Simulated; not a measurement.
# Run report: CH2BS (charge +1), single-point calculation

CH2BS, charge +1, computed with RKS wB97M-V/def2-TZVPP.

The geometry comes from this level: PBE0-D4/def2-TZVP.

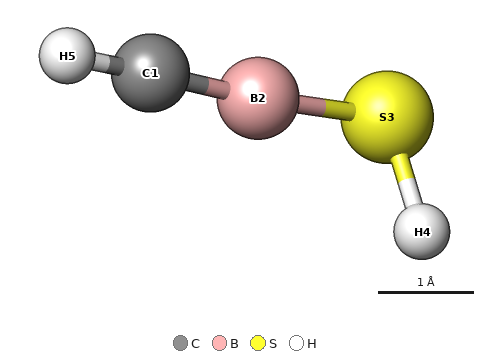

*The structure (ball-and-stick view, seen at a tilt; atoms are numbered from 1 in the order of the input).*

Bond lengths as drawn: B–C 1.39 Å, B–S 1.69 Å, C–H 1.08 Å and H–S 1.36 Å.

## Key numbers

| quantity | value |
| --- | --- |
| outcome | converged |
| total energy | −12568.7032 eV |
| SCF solution under orbital rotations | stable |
| hardware | 2 threads of Arm Neoverse V1, 23 GiB of memory available, shared host |
| wall time | 10 s (CPU time 19 s) |
| peak memory | 0.31 GiB |

## Input
```yaml
crystal:
  periodic: [false, false, false]
  atoms:
    - {symbol: C, position_ang: [0.810104, -0.990863, 0.143373]}
    - {symbol: B, position_ang: [-0.143669, 0.017684, 0.121405]}
    - {symbol: S, position_ang: [-1.366130, 1.186179, 0.209172]}
    - {symbol: H, position_ang: [-0.944086, 1.901660, -0.865826]}
    - {symbol: H, position_ang: [1.563402, -1.762752, 0.137644]}
basis:
  gaussian: {orbitals: def2-TZVPP}
total_charge: 1
hamiltonian: {xc: {name: wB97M-V}}
```

Launch command:
```bash
dft run in.yaml --threads 2 --pin off --events-out ev --progress --plain --max-ram 4352MiB
```

## What the program printed
```
Functional definition: wB97M-V
  name "wB97M-V"
  cite "Mardirossian & Head-Gordon, J. Chem. Phys. 144, 214110 (2016) doi:10.1063/1.4952647"
  cite "Becke, J. Chem. Phys. 107, 8554 (1997) doi:10.1063/1.475007"
  cite "Vydrov & Van Voorhis, J. Chem. Phys. 133, 244103 (2010) doi:10.1063/1.3521275"
  # Of w^i u^j: cxij and so on, Table III.
  parameter omega = 0.3/bohr
  parameter cx = 0.15
  parameter cx01 = 1.007
  parameter cx10 = 0.259
  parameter css00 = 0.443
  parameter css04 = -1.437
  parameter css10 = -4.535
  parameter css20 = -3.390
  parameter css43 = 4.278
  parameter cos00 = 1.000
  parameter cos10 = 1.358
  parameter cos20 = 2.924
  parameter cos21 = -8.812
  parameter cos60 = -1.390
  parameter cos61 = 9.142
  parameter b = 6.0
  parameter c = 0.01
  gx(w, u) = 1 - cx + cx01*u + cx10*w
  gss(w, u) = css00 + css04*u^4 + css10*w + css20*w^2 + css43*w^4*u^3
  gos(w, u) = cos00 + cos10*w + (cos20 + cos21*u)*w^2 + (cos60 + cos61*u)*w^6
  exchange = spin_sum(e_x_unif_sr(omega)*gx(b97_w, b97_u_x)) + cx*exact_x_sr(omega) + exact_x_lr(omega)
  correlation = spin_sum(e_c_pw_mod_same_spin*gss(b97_w, b97_u_same))
      + integral(e_c_pw_mod_opposite_spin*gos(b97_w_opposite, b97_u_opposite)) + vv10(b, c)
758 factors; their error is unknown
171 factors; integrals over basis functions are off by at most 1.5e-5 eV
mean field evaluation 1: about -12565.1877 eV, gradient 3.5e1 eV
mean field evaluation 2: about -12566.0401 eV, gradient 3.0e1 eV
mean field evaluation 4: about -12568.6902 eV, gradient 1.8e0 eV
mean field evaluation 8: about -12568.7073 eV, gradient 6.8e-2 eV
mean field evaluation 16: about -12568.7031 eV, gradient 1.7e-4 eV
mean field evaluation 32: about -12568.5732 eV, gradient 1.9e0 eV
mean field -12568.70311541 eV, -461.8913201184 hartree, gradient 5.2e-5 eV, S^2 0.000000; 2 other end points of the search recorded, 0 dependent functions left out
reference -12568.70315590 eV, -461.8913216063 hartree; 14, 14 occupied and 118, 118 virtual orbitals, 758 factors
Total energy: -12568.70315590 eV, -461.8913216063 hartree
```
